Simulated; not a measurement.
# NbAs: vibrational heat capacity

NbAs (space group I4₁md, No. 109), a = 3.439 Å and c = 11.591 Å. The phonons behind the curve were computed with PBEsol from force constants that density-functional perturbation theory gave on 2 × 2 × 2 wavevectors (a plane-wave cutoff of 420 eV and 20 × 20 × 20 k-points), at the computed lattice constants.

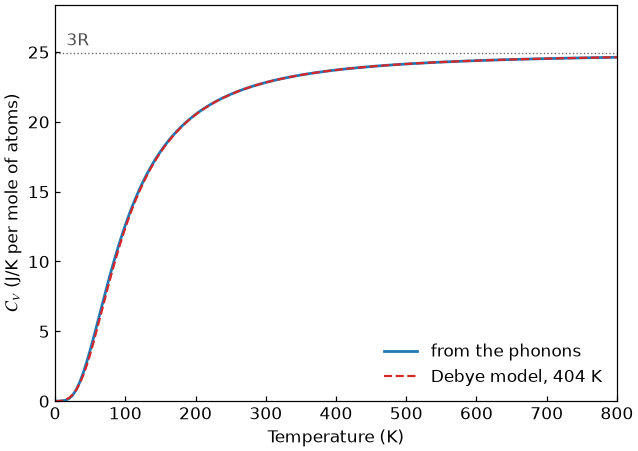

At 300 K the heat capacity is 22.8 J/K per mole of atoms, 91 % of the classical 3R = 24.9. Half of 3R is reached at 99 K and 90 % at 275 K. The highest phonon frequency is 305 cm⁻¹, which corresponds to 438 K: far below that temperature the stiffest modes are hardly excited. The dashed line is a Debye model with 404 K, taken from the second moment of the spectrum. It departs most near 65 K, where it is 0.3 J/K lower than the sum over the computed modes. The calculation is harmonic and at constant volume, so a measured heat capacity at constant pressure lies somewhat higher at high temperature.

Measured cost: 35 s on 1 × NVIDIA GB200 (shared by up to 2 runs) with 16 threads of Arm Neoverse V2, shared host (DFPT phonons, PBEsol, NbAs, 4 atoms, k-mesh 20×20×20, cutoff 420 eV, q-mesh 2×2×2).
